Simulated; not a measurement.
# The (111) face of fcc Rh (6-atom slab): surface electronic structure, part 2 of 3

Wanted: the bands by layer, the work function or ionisation potential, and valence spectra of the (111) face of fcc Rh (6-atom slab).

DFT, PBEsol, plane-wave PAW, default files, scalar-relativistic.

So far, work function, upper face (eV): step 2 (relaxing the atoms) 5.26.

**3. Layer-resolved bands, DOS and potential**

The main run: bands along the zone's path, each state's share in the top and middle regions, the DOS and the planar potential.

The input, input.yaml:

```yaml
crystal:
  lattice:
    - [2.6839652093, 0.0, 0.0]
    - [1.3419826047, 2.3243820541, 0.0]
    - [0.0, 0.0, 23.9572420838]
  atoms:
    - { symbol: Rh, position: [0.0, 0.0, 0.7249701203] }
    - { symbol: Rh, position: [0.3333333333, 0.3333333333, 0.6360366002] }
    - { symbol: Rh, position: [0.6666666667, 0.6666666667, 0.545736659] }
    - { symbol: Rh, position: [0.0, 0.0, 0.454263341] }
    - { symbol: Rh, position: [0.3333333333, 0.3333333333, 0.3639633998] }
    - { symbol: Rh, position: [0.6666666667, 0.6666666667, 0.2750298797] }
kpoints:
  mp_grid: { grid: [18, 18, 1] }
scf:
  occupations: { method: fermi_dirac, width: 0.05 }
  n_extra_bands: 8
hamiltonian:
  xc: pbesol
  pseudopotentials: { kind: paw }
output:
  forces: true
  write_potential: true
  volumetric_format: []
  dos:
    projected: true
    de: 0.05
    e_range: [-30, 12]
    method: { smearing: { sigma: 0.15, scheme: gaussian } }
  eigenstates:
    kpoints:
      - [-0.33333333, 0.33333333, 0.0]
      - [-0.36666667, 0.31666667, 0.0]
      - [-0.4, 0.3, 0.0]
      - [-0.43333333, 0.28333333, 0.0]
      - [-0.46666667, 0.26666667, 0.0]
      - [0.5, 0.25, 0.0]
      # [... 40 more points ...]
      - [-0.36666667, 0.26666667, 0.0]
      - [-0.35, 0.3, 0.0]
    e_range: [-8.0, 4.0]
    unfold:
      supercell_matrix: [[1, 0, 0], [0, 1, 0], [0, 0, 1]]
      layers:
        axis: 3
        edges: [0.108066, 0.409114, 0.409214, 0.590786, 0.590886, 0.891933]
```

Command:

```console
> dft run input.yaml --threads 4 --pin off --max-ram 8192MiB --backend cpu --events-out ev --progress --plain --runs-dir out
```

Numbers of over 12 decimals in the logs are rounded to 6 here.

The program printed:

```text
[...]
Crystal: 6 atoms, lattice volume = 149.459 Å³
Basis set: ecut = 420 eV, 2967 PW (Γ), exchange–correlation on 36×36×324 points (8 copies of the dense FFT grid, shifted against one another)
Bands: 59, of which v1, the nominal top of the filled ones, is band 51 counted from 1 (50 counted from 0)
Symmetry: 12 space group operations
[...]
k-points: 37 of 324
[...]
SCF iter   1: F=—  HF=-38030.626706 eV  |F-HF|=—  |Δ(HF+E_count)|=         —  Δρ=1.01e-2  dr2=4.62e-1  ethr=1.77e-3  ⟨swp⟩=8.3  Hψ=9798  notcnv=0  defer=3
[...]
SCF iter   8: F=-38030.598866 eV  HF=-38030.598866 eV  |F-HF|=7.11e-8  |Δ(HF+E_count)|=   4.94e-7  Δρ=5.90e-6  dr2=3.15e-8  ethr=9.80e-11  ⟨swp⟩=16.0  Hψ=19643  notcnv=0
SCF 1 converged in 8 iterations: F = -38030.598866 eV  dr2 = 3.15e-8
[...]
NSCF: frozen V_eff on 48 k-points
[...]
SCF converged after 8 iterations
Free energy (F): -38030.598866 eV
[...]
Internal energy: -38030.528257 eV  (E = F + TS)
E sigma→0 (E₀):  -38030.563562 eV
Entropy (-TS):   -0.070609 eV (-11.768 meV/atom)
Fermi energy:    9.943311 eV
[...]
--- Forces (eV/Å), atoms counted from 1 ---
  atom   1  Rh    -0.00000000     0.00000000     0.03531899
  atom   2  Rh    -0.00000000    -0.00000000    -0.03437613
  atom   3  Rh     0.00000000     0.00000000     0.03171100
  atom   4  Rh    -0.00000000     0.00000000    -0.03171100
  atom   5  Rh     0.00000000     0.00000000     0.03437613
  atom   6  Rh     0.00000000    -0.00000000    -0.03531899
  max |Σ_I F_I| component: 3.47e-18 eV/Å
--- Band table (eV; the first three rows and the last of 37) ---
  k-point 0: bands = [... 47 lower, 8.8791, 8.8791, 8.8913, 8.8913, 9.1237, 9.1237, 9.6440, 9.6440, ... 4 higher]
  k-point 1: bands = [... 47 lower, 8.7117, 8.7160, 8.9413, 8.9553, 9.1554, 9.2508, 9.6072, 9.6520, ... 4 higher]
  k-point 2: bands = [... 47 lower, 8.5209, 8.5363, 8.7865, 8.9176, 9.0341, 9.1872, 9.2186, 9.6696, ... 4 higher]
  k-point 36: bands = [... 47 lower, 8.9435, 9.8780, 9.8780, 10.0952, 10.2463, 10.2463, 10.3301, 16.6916, ... 4 higher]
```

It took 11 s on 4 threads of Intel Xeon at 2.80GHz (Skylake/Cascade Lake), shared host; peak memory 0.71 GiB.

Numbers from this step:

```yaml
free_energy: -38030.5989 eV
energy_at_zero_smearing: -38030.5636 eV
smearing_term_ts: 0.07061 eV
fermi_energy: 9.943 eV
zero_of_energy: Fermi level
share_of_occupied_states_in_no_projected_shell: 0.0117 of the occupied states in the window
dos_at_the_fermi_level: 8.643 states/eV/cell
work_function_upper_face: 5.271 eV
work_function_lower_face: 5.271 eV
```

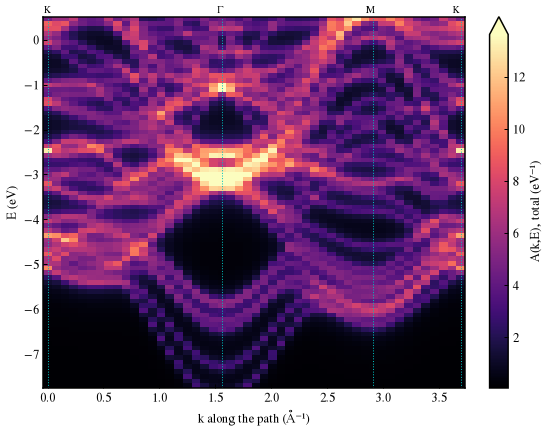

A(k,E), total over k along the path and E. Zero: Fermi level.

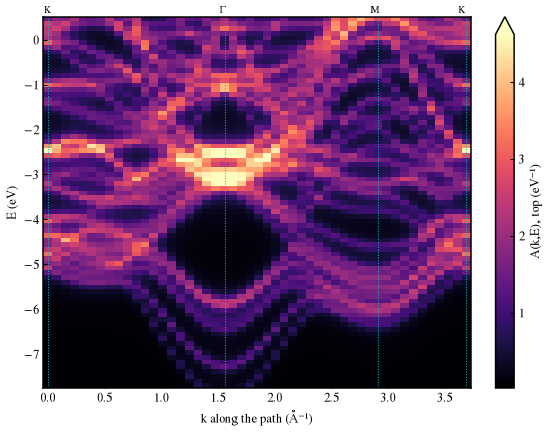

A(k,E), top over k along the path and E. Zero: Fermi level.

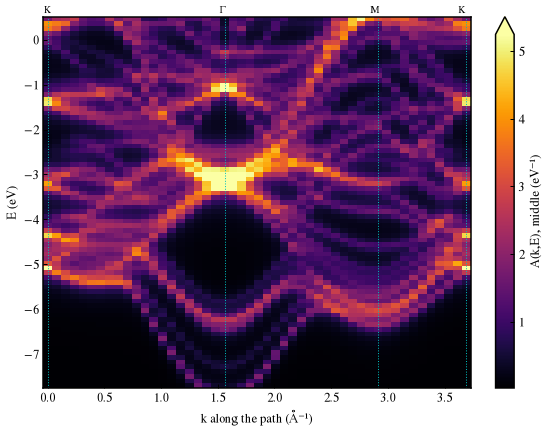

A(k,E), middle over k along the path and E. Zero: Fermi level.

Peaks of A(k,E) at the labelled points: for each region the eleven nearest the zero at most, each over 6 % of that point's highest, and the highest may be left out; weight and spread sum the levels within three half widths or 0.3 eV, so near peaks share levels. Peaks of the spectral function, the first 40 of 82 rows:

| point | weight on | E (eV) | A (1/eV) | weight near the peak | rms spread of levels (eV) |
| --- | --- | --- | --- | --- | --- |
| K | total | -5.08 | 10.16 | 5 | 0.147 |
| K | total | -4.78 | 8.885 | 4 | 0.153 |
| K | total | -4.34 | 11.02 | 4 | 0.124 |
| K | total | -4.02 | 7.64 | 2 | 0 |
| K | total | -3.24 | 8.955 | 4 | 0.122 |
| K | total | -2.96 | 5.216 | 4 | 0.122 |
| K | total | -2.46 | 13.23 | 4 | 0.002 |
| K | total | -1.38 | 10.12 | 3 | 0.01 |
| K | total | -1 | 7.256 | 2 | 0 |
| K | total | -0.06 | 7.708 | 3 | 0.102 |
| K | total | 0.32 | 9.733 | 4 | 0.085 |
| K | top | -4.78 | 3.261 | 1.286 | 0.122 |
| K | top | -4.34 | 3.097 | 1.13 | 0.13 |
| K | top | -4 | 3.254 | 0.911 | 0 |
| K | top | -3.24 | 2.309 | 1.008 | 0.122 |
| K | top | -2.96 | 1.461 | 1.008 | 0.122 |
| K | top | -2.46 | 6.414 | 1.973 | 0.002 |
| K | top | -1.38 | 2.02 | 0.543 | 0.005 |
| K | top | -1 | 3.19 | 0.937 | 0 |
| K | top | -0.06 | 3.095 | 1.253 | 0.103 |
| K | top | 0.16 | 2.412 | 2.028 | 0.185 |
| K | top | 0.32 | 2.595 | 1.195 | 0.099 |
| K | middle | -5.08 | 5.287 | 2.054 | 0.118 |
| K | middle | -4.78 | 2.36 | 1.427 | 0.179 |
| K | middle | -4.64 | 2.2 | 1.439 | 0.193 |
| K | middle | -4.34 | 4.819 | 1.738 | 0.114 |
| K | middle | -3.24 | 4.337 | 1.984 | 0.123 |
| K | middle | -2.98 | 2.302 | 1.984 | 0.123 |
| K | middle | -2.46 | 0.406 | 0.055 | 0.001 |
| K | middle | -1.38 | 6.085 | 1.913 | 0.011 |
| K | middle | -0.06 | 1.517 | 0.493 | 0.102 |
| K | middle | 0.3 | 4.607 | 1.61 | 0.056 |
| Γ | total | -6.42 | 4.232 | 2 | 0.094 |
| Γ | total | -6.24 | 4.443 | 2 | 0.094 |
| Γ | total | -5.88 | 5.66 | 2 | 0.046 |
| Γ | total | -3.2 | 19.14 | 11 | 0.129 |
| Γ | total | -2.98 | 17.86 | 10 | 0.117 |
| Γ | total | -2.54 | 13.93 | 5 | 0.071 |
| Γ | total | -1.06 | 17.06 | 7 | 0.11 |
| Γ | total | -0.84 | 9.227 | 7 | 0.11 |

The DOS has structure finer than the step of the table below, so its rows give means over 1 eV, whole bins alone (the curve runs from -9.72 to 0.175 eV). Peaks (eV: height): total -5.3: 10.3, -2.7: 12.5, -0.8: 9.89; Rh 4d -5.3: 8.86, -2.7: 11.8, -0.8: 9.25; Rh 5s -5.7: 1.64, -2.3: 0.593; Rh 5p* -4.3: 0.135, -2.3: 0.230, -1.8: 0.213, -0.1: 0.141.

* holds the states left over by the projection beside any projected weight of its own. The DOS by E, zero at the Fermi level; means over each step; values in states/eV/cell:

| E (eV) | total | Rh 4d | Rh 5s | Rh 5p* |
| --- | --- | --- | --- | --- |
| -9 | 0 | 0 | 0 | 0 |
| -8 | 0.0912 | 4.1e-4 | 0.0898 | 9.2e-4 |
| -7 | 0.453 | 0.0281 | 0.416 | 0.00919 |
| -6 | 4.86 | 3.67 | 1.14 | 0.0468 |
| -5 | 8.93 | 7.90 | 0.923 | 0.108 |
| -4 | 7.20 | 6.75 | 0.334 | 0.120 |
| -3 | 10.7 | 10.1 | 0.476 | 0.169 |
| -2 | 9.05 | 8.34 | 0.513 | 0.195 |
| -1 | 8.60 | 8.04 | 0.410 | 0.154 |

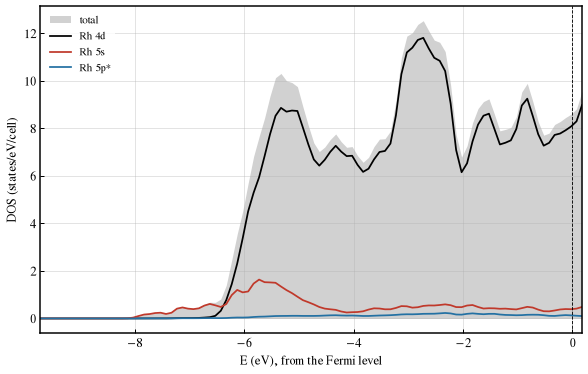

DOS, plotted against E.

This run's widths, added to any smearing of the DOS itself: Gaussian 0.35 eV, Lorentzian 0.2 eV. Intensity against binding energy, zero at the Fermi level; values in % of the maximum within 13 eV:

| binding energy (eV) | 21.2 eV | 40.8 eV | 150 eV | 1486.7 eV | 5414.7 eV |
| --- | --- | --- | --- | --- | --- |
| -1 | 2.14 | 2.16 | 2.17 | 2.14 | 2.16 |
| 0 | 37.2 | 37.8 | 37.5 | 37.0 | 37.0 |
| 1 | 74.2 | 74.9 | 74.8 | 74.1 | 74.4 |
| 2 | 72.0 | 73.7 | 73.6 | 71.9 | 73.4 |
| 3 | 94.0 | 92.4 | 93.5 | 94.3 | 94.4 |
| 4 | 62.6 | 60.9 | 62.1 | 63.0 | 63.3 |
| 5 | 72.2 | 70.0 | 74.7 | 73.6 | 79.3 |
| 6 | 33.6 | 30.4 | 37.8 | 36.1 | 46.4 |
| 7 | 2.41 | 2.25 | 4.75 | 3.23 | 7.79 |
| 8 | 0.918 | 0.877 | 1.43 | 1.10 | 2.12 |
| 9 | 0.532 | 0.513 | 0.583 | 0.555 | 0.665 |

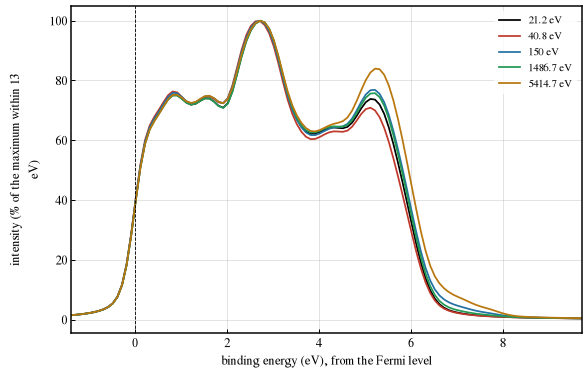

Intensity against binding energy.

Maxima picked by a test of local sharpness, so broad peaks and shoulders can be missing; peaks within 0.45 eV of a curve's cut are left out. Valence peaks, by row:

| photon energy (eV) | binding energy (eV) | height (% of the maximum within 13 eV) | main shell | its share (%) |
| --- | --- | --- | --- | --- |
| 21.2 | 5.15 | 73.91 | Rh 4d | 99.71 |
| 21.2 | 2.75 | 100 | Rh 4d | 99.79 |
| 21.2 | 1.55 | 74.11 | Rh 4d | 99.73 |
| 21.2 | 0.85 | 75.31 | Rh 4d | 99.78 |
| 40.8 | 5.1 | 70.91 | Rh 4d | 99.82 |
| 40.8 | 2.7 | 100 | Rh 4d | 99.93 |
| 40.8 | 1.6 | 74.67 | Rh 4d | 99.91 |
| 40.8 | 0.85 | 76.41 | Rh 4d | 99.92 |
| 150 | 5.2 | 76.98 | Rh 4d | 91.06 |
| 150 | 2.7 | 100 | Rh 4d | 96.7 |
| 150 | 1.6 | 74.88 | Rh 4d | 95.97 |
| 150 | 0.85 | 76 | Rh 4d | 96.39 |
| 1487 | 5.2 | 75.86 | Rh 4d | 96.99 |
| 1487 | 2.75 | 100 | Rh 4d | 98.87 |
| 1487 | 1.55 | 74.09 | Rh 4d | 98.64 |
| 1487 | 0.85 | 75.08 | Rh 4d | 98.78 |
| 5415 | 5.25 | 84.08 | Rh 4d | 82.18 |
| 5415 | 2.75 | 100 | Rh 4d | 93.11 |
| 5415 | 1.6 | 74.95 | Rh 4d | 91.74 |
| 5415 | 0.9 | 75.36 | Rh 4d | 92.59 |

The planar mean, electrostatic potential oscillates, so the rows of the table below give means over windows of 2.14 Å about each position, cut where the curve ends. Its maxima inside the range that stand out by 2 % of the span (Å: eV): 7.7: -1.16, 9.8: -1.02, 12.0: -0.695, 14.2: -1.02, 16.3: -1.16. Its minima: 6.7: -26.0, 8.7: -26.5, 10.9: -26.3, 13.0: -26.3, 15.2: -26.5, 17.3: -26.0.

From the Fermi level. Table of planar mean, electrostatic potential by z; means over each step:

| z (Å) | planar mean, electrostatic potential (eV) |
| --- | --- |
| 1.07 | 5.27 |
| 3.21 | 5.25 |
| 5.35 | -2.00 |
| 7.49 | -13.6 |
| 9.63 | -13.4 |
| 11.77 | -13.0 |
| 13.91 | -13.4 |
| 16.05 | -13.7 |
| 18.19 | -7.84 |
| 20.33 | 5.20 |
| 22.47 | 5.27 |

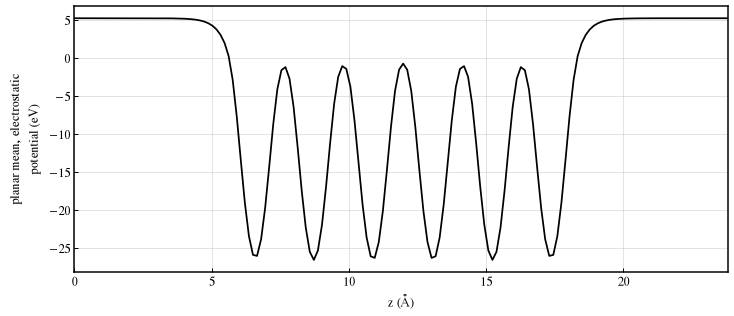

Planar mean, electrostatic potential, plotted against z.

Shapes are the site's partial DOS without matrix elements, which overweights lines from ligand s bands. Table of intensity, Rh L-beta2 by emission energy less the core level's binding energy, zero at the Fermi level; read off at these points:

| emission energy less the core level's binding energy (eV) | intensity, Rh L-beta2 (% of the unpolarised maximum) |
| --- | --- |
| -9.50 | 6.93 |
| -9.00 | 8.42 |
| -8.50 | 10.5 |
| -8.00 | 13.5 |
| -7.50 | 18.0 |
| -7.00 | 25.2 |
| -6.50 | 36.3 |
| -6.00 | 51.2 |
| -5.50 | 66.3 |
| -5.00 | 76.9 |
| -4.50 | 83.1 |
| -4.00 | 88.1 |
| -3.50 | 93.8 |
| -3.00 | 98.9 |
| -2.72 | 100.0 |
| -2.50 | 99.5 |
| -2.00 | 95.4 |
| -1.50 | 89.3 |
| -1.00 | 81.4 |
| -0.50 | 69.4 |
| 0.00 | 53.1 |
| 0.50 | 37.0 |
| 1.00 | 25.5 |

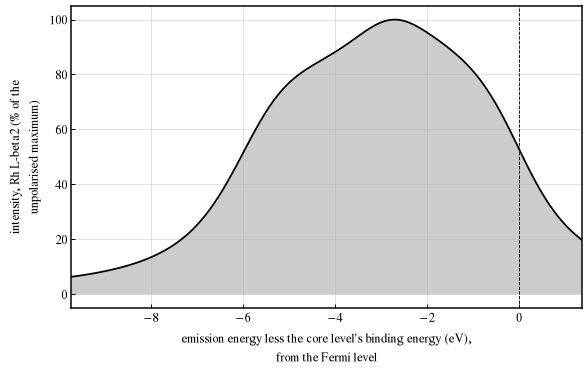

Intensity, Rh L-beta2 against emission energy less the core level's binding energy.

Sums over each group's atoms; left-over states aren't shared out by site. Site centres, by row:

| group | element | shell | occupied states | centre of occupied part (eV) | centre up to the window's top (eV) |
| --- | --- | --- | --- | --- | --- |
| layer 1 | Rh | 5s | 0.7539 | -3.46 | -3.347 |
| layer 1 | Rh | 4d | 8.14 | -2.546 | -2.428 |
| layer 2 | Rh | 5s | 0.7362 | -4.822 | -4.743 |
| layer 2 | Rh | 4d | 8.087 | -3.21 | -3.075 |
| layer 3 | Rh | 5s | 0.7509 | -4.635 | -4.555 |
| layer 3 | Rh | 4d | 8.101 | -3.115 | -3.02 |
| middle | Rh | 5s | 0.7509 | -4.635 | -4.555 |
| middle | Rh | 4d | 8.101 | -3.115 | -3.02 |
| other layers | Rh | 5s | 1.49 | -4.133 | -4.031 |
| other layers | Rh | 4d | 16.23 | -2.877 | -2.75 |

Shapes are the site's partial DOS without matrix elements, which overweights lines from ligand s bands. Emission peaks, by row:

| line | energy (eV) | height (%) |
| --- | --- | --- |
| Rh L-beta2 | -2.7 | 100 |

The spectra weight each projected shell by its atomic cross section (Dirac–Hartree–Slater) and angular factor, for linear light with the analyser at 0° from the polarisation. Broadening, on top of any smearing of the DOS itself: a Gaussian of 0.35 eV and a Lorentzian of 0.2 eV plus 0 times the binding energy (full widths), Fermi edge at 300 K. Each atom is damped by exp[−depth/(λ cos θ)], θ = 0° from the normal, λ from the universal curve. Curves are cut 10 eV under the photon energy, above any shell that the free atom's threshold puts out of reach, or at the lower edge of the window: 9.8 eV at 21.2 eV, 9.8 eV at 40.8 eV, 9.8 eV at 150 eV, 9.8 eV at 1486.7 eV and 9.8 eV at 5414.7 eV. A star in tables and legends marks shells that hold the states left over by the projection (1.2 % of the filled ones), a stand-in for orbitals that the files don't project on. Dipole terms alone, which is rough above 3 keV; no background, satellites or final-state effects.

Share of each shell in the spectrum's area (%), by photon energy:

| shell | 21.2 eV | 40.8 eV | 150 eV | 1486.7 eV | 5414.7 eV |
| --- | --- | --- | --- | --- | --- |
| Rh 5s | 0.1 | 0.1 | 5.9 | 2.0 | 12.0 |
| Rh 4d | 99.7 | 99.9 | 93.9 | 97.9 | 87.6 |

Regions along c: top from 14.2 to 21.4 Å, middle from 9.8 to 14.2 Å.

States with weight above 0.08 nearest the zero at K of the zone, within the window kept, -7.9 to 0.5 eV (levels that the program groups as degenerate share a row):

| E (eV) | weight, total | weight, top | weight, middle |
| --- | --- | --- | --- |
| -2.46 | 1.00 | 0.50 | 0.00 |
| -2.46 | 1.00 | 0.50 | 0.00 |
| -2.46 | 2.00 | 0.97 | 0.05 |
| -1.39 | 2.00 | 0.52 | 0.97 |
| -1.36 | 1.00 | 0.03 | 0.95 |
| -1.00 | 2.00 | 0.94 | 0.13 |
| -0.07 | 2.00 | 0.83 | 0.33 |
| 0.15 | 1.00 | 0.42 | 0.16 |
| 0.30 | 2.00 | 0.38 | 1.25 |
| 0.39 | 1.00 | 0.40 | 0.20 |

States with weight above 0.08 nearest the zero at Γ of the zone, within the window kept, -7.9 to 0.5 eV (levels that the program groups as degenerate share a row):

| E (eV) | weight, total | weight, top | weight, middle |
| --- | --- | --- | --- |
| -2.94 | 2.00 | 0.53 | 0.93 |
| -2.57 | 2.00 | 0.91 | 0.18 |
| -2.51 | 2.00 | 0.84 | 0.32 |
| -2.38 | 1.00 | 0.40 | 0.20 |
| -1.07 | 1.00 | 0.32 | 0.35 |
| -1.06 | 2.00 | 0.81 | 0.39 |
| -1.05 | 2.00 | 0.25 | 1.49 |
| -0.82 | 2.00 | 0.81 | 0.39 |
| -0.30 | 2.00 | 0.58 | 0.84 |
| 0.27 | 2.00 | 0.94 | 0.13 |

States with weight above 0.08 nearest the zero at M of the zone, within the window kept, -7.9 to 0.5 eV (levels that the program groups as degenerate share a row):

| E (eV) | weight, total | weight, top | weight, middle |
| --- | --- | --- | --- |
| -2.68 | 1.00 | 0.42 | 0.15 |
| -2.39 | 1.00 | 0.29 | 0.42 |
| -1.96 | 1.00 | 0.27 | 0.45 |
| -1.78 | 1.00 | 0.31 | 0.38 |
| -1.32 | 1.00 | 0.41 | 0.19 |
| -0.81 | 1.00 | 0.29 | 0.42 |
| -0.65 | 1.00 | 0.42 | 0.16 |
| 0.06 | 1.00 | 0.46 | 0.08 |
| 0.08 | 1.00 | 0.34 | 0.31 |
| 0.47 | 1.00 | 0.35 | 0.30 |

The largest force component on a free atom is 0.035 eV/Å, a little over the usual target of 0.03 eV/Å. At the Fermi level the DOS is 8.64 states/eV a cell, and on the broadened curves Rh 4d holds 94 % of the total there.

[end of part 2 of 3]

[Logs are printed without paths, hosts, clocks, repeated set-up lines and the standing remarks that a program may print on its own settings, such as how far it seeks lower states.]

[Hosts, paths, dates, database ids (printed as entryN), source tags and the programs' standing remarks are cut or masked in the printed files.]

[Maps of the electrostatic potential energy from the program leave out the sawtooth potential of an applied field or a dipole correction, so their vacuum need not be flat; work functions include it.]
